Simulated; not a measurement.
# C3H9InSe3: single points with varied inputs

Aim: run C3H9InSe3 under a spread of inputs, and see what each costs and gives.

Program: an electronic-structure code, Gaussian basis. Level of theory: the settings change from run to run. These are calculated values, not measurements.

1 further run of the same task is left out (for a known fault of the program).

## 1. The molecule

The structure was relaxed beforehand with PBE0-D4 in a triple-zeta def2 set. In takes a core potential in def2 sets; no spin-orbit term is included.

16 atoms, charge 0, spin multiplicity 1.

Atoms are counted from 1 here; the program's logs count them from 0.

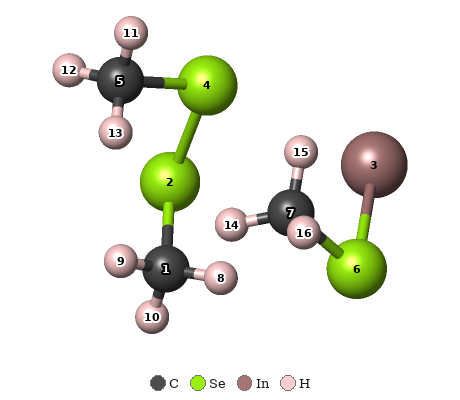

The geometry (carbon dark grey, selenium green, indium brown, hydrogen pink); atoms are numbered from 1 in the order of the file.

## 2. wB97M-V/def2-TZVPD

Options: atoms shaken by 0.03 Å.

Input file in.yaml:

```yaml
crystal:
  periodic: [false, false, false]
  atoms:
    - {symbol: C, position_ang: [1.744946, 0.355070, -1.092233]}
    - {symbol: Se, position_ang: [1.177796, -1.382319, -1.866877]}
    - {symbol: In, position_ang: [-2.128843, 0.389357, -2.436417]}
    - {symbol: Se, position_ang: [-0.634849, -1.885523, -0.566908]}
    - {symbol: C, position_ang: [0.209132, -2.096201, 1.183282]}
    - {symbol: Se, position_ang: [-1.407353, 2.509478, -0.972376]}
    - {symbol: C, position_ang: [-1.351272, 1.754603, 0.742361]}
    - {symbol: H, position_ang: [0.939915, 1.059304, -1.188957]}
    - {symbol: H, position_ang: [2.083721, 0.230341, -0.128553]}
    - {symbol: H, position_ang: [2.576615, 0.688346, -1.716484]}
    - {symbol: H, position_ang: [-0.624235, -2.441009, 1.865062]}
    - {symbol: H, position_ang: [0.962146, -2.875489, 1.118959]}
    - {symbol: H, position_ang: [0.573799, -1.206306, 1.546942]}
    - {symbol: H, position_ang: [-0.365688, 1.366867, 1.052424]}
    - {symbol: H, position_ang: [-2.066357, 0.903498, 0.895729]}
    - {symbol: H, position_ang: [-1.637768, 2.522964, 1.567140]}
basis:
  gaussian: {orbitals: def2-TZVPD}
hamiltonian: {xc: {name: wB97M-V}}
output: {forces: true}
```

Run with:

```sh
dft run in.yaml --threads 4 --pin off --events-out ev --progress --plain --max-ram 46080MiB --backend cuda --devices 0, --max-vram 37GiB
```

Standard output, cut to the lines that bear on the results:

```text
Functional definition: wB97M-V
  name "wB97M-V"
  cite "Mardirossian & Head-Gordon, J. Chem. Phys. 144, 214110 (2016) doi:10.1063/1.4952647"
  cite "Becke, J. Chem. Phys. 107, 8554 (1997) doi:10.1063/1.475007"
  cite "Vydrov & Van Voorhis, J. Chem. Phys. 133, 244103 (2010) doi:10.1063/1.3521275"
  # Of w^i u^j: cxij and so on, Table III.
[...]
  gx(w, u) = 1 - cx + cx01*u + cx10*w
  gss(w, u) = css00 + css04*u^4 + css10*w + css20*w^2 + css43*w^4*u^3
  gos(w, u) = cos00 + cos10*w + (cos20 + cos21*u)*w^2 + (cos60 + cos61*u)*w^6
[...]
      + integral(e_c_pw_mod_opposite_spin*gos(b97_w_opposite, b97_u_opposite)) + vv10(b, c)
2770 factors; their error is unknown
813 factors; integrals over basis functions are off by at most 2.3e-5 eV
[...]
mean field -204469.07961052 eV, -7514.1000815665 hartree, gradient 7.1e-5 eV, S^2 0.000000; 0 other end points of the search recorded, 0 dependent functions left out
[...]
reference -204469.07971445 eV, -7514.1000853859 hartree; 75, 75 occupied and 344, 344 virtual orbitals, 2770 factors
Total energy: -204469.07971445 eV, -7514.1000853859 hartree
Atom 0 at     1.744946     0.355070    -1.092233 Å, force    -0.376661    -0.344391    -2.507189 eV/Å
Atom 1 at     1.177796    -1.382319    -1.866877 Å, force     0.609302     0.526477    -0.036404 eV/Å
Atom 2 at    -2.128843     0.389357    -2.436417 Å, force     0.047708     0.146334     0.113181 eV/Å
Atom 3 at    -0.634849    -1.885523    -0.566908 Å, force    -0.315703     0.013124     0.391616 eV/Å
Atom 4 at     0.209132    -2.096201     1.183282 Å, force    -1.964809    -2.456251    -0.077278 eV/Å
Atom 5 at    -1.407353     2.509478    -0.972376 Å, force    -0.071114     0.507310    -1.486367 eV/Å
Atom 6 at    -1.351272     1.754603     0.742361 Å, force    -0.762621    -0.510107     3.555415 eV/Å
Atom 7 at     0.939915     1.059304    -1.188957 Å, force    -0.356544     0.322181     0.138632 eV/Å
Atom 8 at     2.083721     0.230341    -0.128553 Å, force     0.596100    -0.338580     2.171490 eV/Å
Atom 9 at     2.576615     0.688346    -1.716484 Å, force    -0.051470    -0.089988    -0.021423 eV/Å
Atom 10 at    -0.624235    -2.441009     1.865062 Å, force     0.899581     0.310093    -0.718760 eV/Å
Atom 11 at     0.962146    -2.875489     1.118959 Å, force     0.062692     0.059610     0.023654 eV/Å
Atom 12 at     0.573799    -1.206306     1.546942 Å, force     0.917312     2.025790     0.661786 eV/Å
Atom 13 at    -0.365688     1.366867     1.052424 Å, force    -0.205657     0.207325    -0.382901 eV/Å
Atom 14 at    -2.066357     0.903498     0.895729 Å, force     0.535945     0.730228    -0.278553 eV/Å
Atom 15 at    -1.637768     2.522964     1.567140 Å, force     0.435938    -1.109156    -1.546898 eV/Å
Dipole moment:     0.254664    -0.542876     0.324663 e Å
```

Run time: 5.5 s. Hardware: 1 × H100 (card shared with other runs) with 4 threads of AMD EPYC 7R13, shared host; peak host memory 1.4 GiB.

Largest force 3.672 eV/Å, dipole 3.28 D.

## 3. wB97X-V/STO-3G

Set apart from the defaults: coordinates scaled by 0.96.

Input file in.yaml:

```yaml
crystal:
  periodic: [false, false, false]
  atoms:
    - {symbol: C, position_ang: [1.673954, 0.330839, -1.056547]}
    - {symbol: Se, position_ang: [1.115094, -1.298240, -1.781364]}
    - {symbol: In, position_ang: [-2.062118, 0.367793, -2.322423]}
    - {symbol: Se, position_ang: [-0.651436, -1.786491, -0.514442]}
    - {symbol: C, position_ang: [0.160884, -2.007906, 1.156799]}
    - {symbol: Se, position_ang: [-1.342186, 2.410390, -0.976237]}
    - {symbol: C, position_ang: [-1.300013, 1.660307, 0.753728]}
    - {symbol: H, position_ang: [0.903546, 1.039972, -1.098991]}
    - {symbol: H, position_ang: [2.018995, 0.188386, -0.081073]}
    - {symbol: H, position_ang: [2.471434, 0.637320, -1.663099]}
    - {symbol: H, position_ang: [-0.597433, -2.316385, 1.809438]}
    - {symbol: H, position_ang: [0.897509, -2.744823, 1.085941]}
    - {symbol: H, position_ang: [0.562264, -1.103027, 1.488690]}
    - {symbol: H, position_ang: [-0.338468, 1.305461, 0.962499]}
    - {symbol: H, position_ang: [-1.986959, 0.878613, 0.847614]}
    - {symbol: H, position_ang: [-1.546952, 2.416192, 1.431993]}
basis:
  gaussian: {orbitals: STO-3G}
hamiltonian: {xc: {name: wB97X-V}}
output: {forces: true}
```

Run with:

```sh
dft run in.yaml --threads 4 --pin off --events-out ev --progress --plain --max-ram 46080MiB --backend cpu
```

Standard output, cut to the lines that bear on the results:

```text
Functional definition: wB97X-V
  name "wB97X-V"
  cite "Mardirossian & Head-Gordon, Phys. Chem. Chem. Phys. 16, 9904 (2014) doi:10.1039/C3CP54374A"
  cite "Becke, J. Chem. Phys. 107, 8554 (1997) doi:10.1063/1.475007"
  cite "Vydrov & Van Voorhis, J. Chem. Phys. 133, 244103 (2010) doi:10.1063/1.3521275"
[...]
      + integral(e_c_pw_opposite_spin*poly(b97_u_opposite, cos0, cos1)) + vv10(b, c)
1252 factors; integrals over basis functions are off by at most 5.1e-5 eV
319 factors; integrals over basis functions are off by at most 1.7e-6 eV
[...]
mean field -351762.73027372 eV, -12927.0419042171 hartree, gradient 3.0e-5 eV, S^2 0.000000; 0 other end points of the search recorded, 0 dependent functions left out
[...]
reference -351762.73027213 eV, -12927.0419041586 hartree; 89, 89 occupied and 16, 16 virtual orbitals, 1252 factors
Total energy: -351762.73027213 eV, -12927.0419041586 hartree
[...]
Atom 6 at    -1.300013     1.660307     0.753728 Å, force    -0.052682     0.656396    -1.562291 eV/Å
Atom 7 at     0.903546     1.039972    -1.098991 Å, force    -1.658917     1.916735     0.079748 eV/Å
Atom 8 at     2.018995     0.188386    -0.081073 Å, force     0.814302     0.025554     2.321093 eV/Å
Atom 9 at     2.471434     0.637320    -1.663099 Å, force     1.739487     0.907351    -1.145315 eV/Å
Atom 10 at    -0.597433    -2.316385     1.809438 Å, force    -1.463262    -0.713956     1.654451 eV/Å
Atom 11 at     0.897509    -2.744823     1.085941 Å, force     1.817595    -1.680774     0.153813 eV/Å
Atom 12 at     0.562264    -1.103027     1.488690 Å, force     1.083025     2.005294     1.022733 eV/Å
Atom 13 at    -0.338468     1.305461     0.962499 Å, force     2.092376    -0.885569     0.799017 eV/Å
Atom 14 at    -1.986959     0.878613     0.847614 Å, force    -1.519855    -1.823970     0.496565 eV/Å
Atom 15 at    -1.546952     2.416192     1.431993 Å, force    -0.492981     1.505245     1.824344 eV/Å
Dipole moment:     0.292394    -0.465577     0.478981 e Å
```

Wall time 8 s (4 threads of AMD EPYC 7R13, shared host); peak memory 0.85 GiB.

Largest force 3.186 eV/Å, dipole 3.50 D.

## 4. BHLYP/def2-TZVPD

Set apart from the defaults: D3(BJ) with three-body dispersion, the search for lower states set to off.

Input file in.yaml:

```yaml
crystal:
  periodic: [false, false, false]
  atoms:
    - {symbol: C, position_ang: [1.743702, 0.344624, -1.100570]}
    - {symbol: Se, position_ang: [1.161556, -1.352334, -1.855588]}
    - {symbol: In, position_ang: [-2.148040, 0.383118, -2.419191]}
    - {symbol: Se, position_ang: [-0.678579, -1.860928, -0.535877]}
    - {symbol: C, position_ang: [0.167587, -2.091569, 1.204999]}
    - {symbol: Se, position_ang: [-1.398111, 2.510823, -1.016913]}
    - {symbol: C, position_ang: [-1.354180, 1.729487, 0.785133]}
    - {symbol: H, position_ang: [0.941194, 1.083304, -1.144782]}
    - {symbol: H, position_ang: [2.103120, 0.196235, -0.084451]}
    - {symbol: H, position_ang: [2.574410, 0.663875, -1.732395]}
    - {symbol: H, position_ang: [-0.622326, -2.412901, 1.884832]}
    - {symbol: H, position_ang: [0.934905, -2.859190, 1.131188]}
    - {symbol: H, position_ang: [0.585691, -1.148986, 1.550719]}
    - {symbol: H, position_ang: [-0.352571, 1.359855, 1.002603]}
    - {symbol: H, position_ang: [-2.069749, 0.915221, 0.882932]}
    - {symbol: H, position_ang: [-1.611408, 2.516867, 1.491659]}
basis:
  gaussian: {orbitals: def2-TZVPD}
hamiltonian: {xc: {name: BHLYP}, dispersion: d3bjatm}
scf: {lower_state_search: off}
output: {forces: true}
```

Run with:

```sh
dft run in.yaml --threads 4 --pin off --events-out ev --progress --plain --max-ram 46080MiB --backend cuda --devices 0, --max-vram 37GiB
```

Standard output, cut to the lines that bear on the results:

```text
Functional definition: BHLYP
  name "BHLYP"
  cite "Becke, J. Chem. Phys. 98, 1372 (1993) doi:10.1063/1.464304"
  cite "Becke, Phys. Rev. A 38, 3098 (1988) doi:10.1103/PhysRevA.38.3098"
  cite "Lee, Yang & Parr, Phys. Rev. B 37, 785 (1988) doi:10.1103/PhysRevB.37.785"
[...]
3187 factors; their error is unknown
[...]
mean field -204478.42694684 eV, -7514.4435898406 hartree, gradient 9.7e-6 eV, S^2 0.000000; 0 other end points of the search recorded, 0 dependent functions left out
[...]
reference -204478.42719918 eV, -7514.4435991140 hartree; 75, 75 occupied and 344, 344 virtual orbitals, 3187 factors
Total energy: -204479.41858914 eV, -7514.4800320231 hartree
Atom 0 at     1.743702     0.344624    -1.100570 Å, force     0.057500     0.282293     0.082143 eV/Å
Atom 1 at     1.161556    -1.352334    -1.855588 Å, force     0.059239    -0.016773    -0.014496 eV/Å
[...]
Atom 8 at     2.103120     0.196235    -0.084451 Å, force    -0.121208     0.053882    -0.291280 eV/Å
Atom 9 at     2.574410     0.663875    -1.732395 Å, force    -0.234179    -0.085553     0.185656 eV/Å
Atom 10 at    -0.622326    -2.412901     1.884832 Å, force     0.233317     0.091655    -0.186282 eV/Å
Atom 11 at     0.934905    -2.859190     1.131188 Å, force    -0.218121     0.232175     0.025460 eV/Å
Atom 12 at     0.585691    -1.148986     1.550719 Å, force    -0.114645    -0.276963    -0.106512 eV/Å
Atom 13 at    -0.352571     1.359855     1.002603 Å, force    -0.296642     0.097510    -0.058281 eV/Å
Atom 14 at    -2.069749     0.915221     0.882932 Å, force     0.212830     0.234662    -0.025820 eV/Å
Atom 15 at    -1.611408     2.516867     1.491659 Å, force     0.079351    -0.242225    -0.192172 eV/Å
Dipole moment:     0.267839    -0.536777     0.385742 e Å
Checks for a lower state left out: stability, starts, cluster_reference, orbital_swaps, neighbouring_geometries, increment
```

It took 4.5 s on 1 × H100 (card shared with other runs) with 4 threads of AMD EPYC 7R13, shared host; peak host memory 1.3 GiB.

Largest force 0.413 eV/Å, dipole 3.43 D.

## 5. rPW86-PBE/def2-TZVPP

This run has atoms shaken by 0.03 Å.

Input file in.yaml:

```yaml
crystal:
  periodic: [false, false, false]
  atoms:
    - {symbol: C, position_ang: [1.722641, 0.380774, -1.138719]}
    - {symbol: Se, position_ang: [1.134690, -1.366563, -1.865082]}
    - {symbol: In, position_ang: [-2.143678, 0.378961, -2.430679]}
    - {symbol: Se, position_ang: [-0.672267, -1.838094, -0.561298]}
    - {symbol: C, position_ang: [0.164083, -2.072110, 1.211929]}
    - {symbol: Se, position_ang: [-1.386366, 2.536813, -0.986013]}
    - {symbol: C, position_ang: [-1.355295, 1.671580, 0.795086]}
    - {symbol: H, position_ang: [0.960231, 1.063831, -1.134584]}
    - {symbol: H, position_ang: [2.094951, 0.147315, -0.095079]}
    - {symbol: H, position_ang: [2.571004, 0.629667, -1.765949]}
    - {symbol: H, position_ang: [-0.607977, -2.453933, 1.876173]}
    - {symbol: H, position_ang: [0.899852, -2.858958, 1.179691]}
    - {symbol: H, position_ang: [0.568483, -1.196904, 1.488777]}
    - {symbol: H, position_ang: [-0.345701, 1.348621, 0.988499]}
    - {symbol: H, position_ang: [-2.128445, 0.965071, 0.868132]}
    - {symbol: H, position_ang: [-1.643395, 2.519640, 1.419767]}
basis:
  gaussian: {orbitals: def2-TZVPP}
hamiltonian: {xc: {name: rPW86-PBE}}
```

The command is unchanged.

Standard output:

```text
Functional definition: rPW86-PBE
  name "rPW86-PBE"
  cite "Murray, Lee & Langreth, J. Chem. Theory Comput. 5, 2754 (2009) doi:10.1021/ct900365q"
  cite "Perdew, Burke & Ernzerhof, Phys. Rev. Lett. 77, 3865 (1996) doi:10.1103/PhysRevLett.77.3865"
  parent pbe
  exchange = rpw86_x
  correlation = pbe_c
2620 factors; their error is unknown
mean field evaluation 1: about -204536.3979 eV, gradient 1.1e2 eV
mean field evaluation 2: about -204377.6744 eV, gradient 2.3e2 eV
mean field evaluation 4: about -204559.9059 eV, gradient 4.1e1 eV
mean field evaluation 8: about -204565.0918 eV, gradient 7.5e-1 eV
mean field evaluation 16: about -204564.9789 eV, gradient 1.7e-2 eV
mean field -204564.97894873 eV, -7517.6243172431 hartree, gradient 3.1e-5 eV, S^2 0.000000; 0 other end points of the search recorded, 0 dependent functions left out
reference -204564.97909194 eV, -7517.6243225057 hartree; 75, 75 occupied and 338, 338 virtual orbitals, 2620 factors
Total energy: -204564.97909194 eV, -7517.6243225057 hartree
```

It took 3.1 s on 1 × H100 (card shared with other runs) with 4 threads of AMD EPYC 7R13, shared host; peak host memory 1 GiB.

## 6. BHLYP/def2-SVP

This run has charge +1, multiplicity 2, D4 dispersion, high accuracy, the search for lower states set to full.

Input file in.yaml:

```yaml
crystal:
  periodic: [false, false, false]
  atoms:
    - {symbol: C, position_ang: [1.743702, 0.344624, -1.100570]}
    - {symbol: Se, position_ang: [1.161556, -1.352334, -1.855588]}
    - {symbol: In, position_ang: [-2.148040, 0.383118, -2.419191]}
    - {symbol: Se, position_ang: [-0.678579, -1.860928, -0.535877]}
    - {symbol: C, position_ang: [0.167587, -2.091569, 1.204999]}
    - {symbol: Se, position_ang: [-1.398111, 2.510823, -1.016913]}
    - {symbol: C, position_ang: [-1.354180, 1.729487, 0.785133]}
    - {symbol: H, position_ang: [0.941194, 1.083304, -1.144782]}
    - {symbol: H, position_ang: [2.103120, 0.196235, -0.084451]}
    - {symbol: H, position_ang: [2.574410, 0.663875, -1.732395]}
    - {symbol: H, position_ang: [-0.622326, -2.412901, 1.884832]}
    - {symbol: H, position_ang: [0.934905, -2.859190, 1.131188]}
    - {symbol: H, position_ang: [0.585691, -1.148986, 1.550719]}
    - {symbol: H, position_ang: [-0.352571, 1.359855, 1.002603]}
    - {symbol: H, position_ang: [-2.069749, 0.915221, 0.882932]}
    - {symbol: H, position_ang: [-1.611408, 2.516867, 1.491659]}
basis:
  gaussian: {orbitals: def2-SVP}
total_charge: 1
magnetization: {spin_polarized: true, initial_magnetization: 1}
hamiltonian: {xc: {name: BHLYP}, dispersion: d4}
accuracy: high
scf: {lower_state_search: full}
output: {forces: true}
```

Run with:

```sh
dft run in.yaml --threads 4 --pin off --events-out ev --progress --plain --max-ram 46080MiB --backend cpu
```

Standard output, cut to the lines that bear on the results:

```text
Functional definition: BHLYP
  name "BHLYP"
  cite "Becke, J. Chem. Phys. 98, 1372 (1993) doi:10.1063/1.464304"
  cite "Becke, Phys. Rev. A 38, 3098 (1988) doi:10.1103/PhysRevA.38.3098"
  cite "Lee, Yang & Parr, Phys. Rev. B 37, 785 (1988) doi:10.1103/PhysRevB.37.785"
[...]
4765 factors; integrals over basis functions are off by at most 3.2e-8 eV
[...]
mean field -204443.18654467 eV, -7513.1485289475 hartree, gradient 1.0e-7 eV, S^2 0.767012; 10 other end points of the search recorded, 0 dependent functions left out
[...]
reference -204443.18657881 eV, -7513.1485302023 hartree; 75, 74 occupied and 134, 135 virtual orbitals, 4765 factors
Total energy: -204444.09325055 eV, -7513.1818497743 hartree
Atom 0 at     1.743702     0.344624    -1.100570 Å, force    -0.114800     0.009255    -0.032052 eV/Å
[...]
Atom 6 at    -1.354180     1.729487     0.785133 Å, force     0.277061    -0.062934    -0.057359 eV/Å
Atom 7 at     0.941194     1.083304    -1.144782 Å, force     0.212652    -0.060045     0.044855 eV/Å
Atom 8 at     2.103120     0.196235    -0.084451 Å, force     0.012338     0.031378     0.031515 eV/Å
Atom 9 at     2.574410     0.663875    -1.732395 Å, force     0.012395     0.022911     0.012724 eV/Å
Atom 10 at    -0.622326    -2.412901     1.884832 Å, force     0.004536    -0.028358     0.015532 eV/Å
Atom 11 at     0.934905    -2.859190     1.131188 Å, force     0.001841    -0.037509    -0.109486 eV/Å
Atom 12 at     0.585691    -1.148986     1.550719 Å, force     0.041846     0.002604     0.021364 eV/Å
Atom 13 at    -0.352571     1.359855     1.002603 Å, force    -0.020288     0.013007    -0.090971 eV/Å
Atom 14 at    -2.069749     0.915221     0.882932 Å, force    -0.097555     0.039107    -0.068035 eV/Å
Atom 15 at    -1.611408     2.516867     1.491659 Å, force    -0.111453     0.122746    -0.063324 eV/Å
Dipole moment:    -0.374820     0.312588     0.250897 e Å
```

It took 2.9 min on 4 threads of AMD EPYC 7R13, shared host; peak memory 2.7 GiB.

Largest force 0.482 eV/Å, ⟨S²⟩ 0.767.

## 7. wB97X/def2-TZVPP

in.yaml, as its differences from that of step 6:

```diff
@@ -20,8 +20,3 @@
 basis:
-  gaussian: {orbitals: def2-SVP}
-total_charge: 1
-magnetization: {spin_polarized: true, initial_magnetization: 1}
-hamiltonian: {xc: {name: BHLYP}, dispersion: d4}
-accuracy: high
-scf: {lower_state_search: full}
-output: {forces: true}
+  gaussian: {orbitals: def2-TZVPP}
+hamiltonian: {xc: {name: wB97X}}
```

Run with:

```sh
dft run in.yaml --threads 4 --pin off --events-out ev --progress --plain --max-ram 46080MiB --backend cuda --devices 0, --max-vram 37GiB
```

Standard output, cut to the lines that bear on the results:

```text
Functional definition: wB97X
  name "wB97X"
  cite "Chai & Head-Gordon, J. Chem. Phys. 128, 084106 (2008) doi:10.1063/1.2834918"
  cite "Becke, J. Chem. Phys. 107, 8554 (1997) doi:10.1063/1.475007"
[...]
  # The coefficients of nought are those of the uniform gas.
[...]
      + exact_x_lr(omega)
[...]
      + integral(e_c_pw_opposite_spin*poly(b97_u_opposite, 1, cos1, cos2, cos3, cos4))
2735 factors; their error is unknown
566 factors; integrals over basis functions are off by at most 1.5e-5 eV
[...]
mean field -204486.89929271 eV, -7514.7549428084 hartree, gradient 4.8e-5 eV, S^2 0.000000; 0 other end points of the search recorded, 0 dependent functions left out
reference -204486.89924790 eV, -7514.7549411616 hartree; 75, 75 occupied and 338, 338 virtual orbitals, 2735 factors
Total energy: -204486.89924790 eV, -7514.7549411616 hartree
```

It took 4.6 s on 1 × H100 (card shared with other runs) with 4 threads of AMD EPYC 7R13, shared host; peak host memory 1.1 GiB.

[end of part 1 of 2]
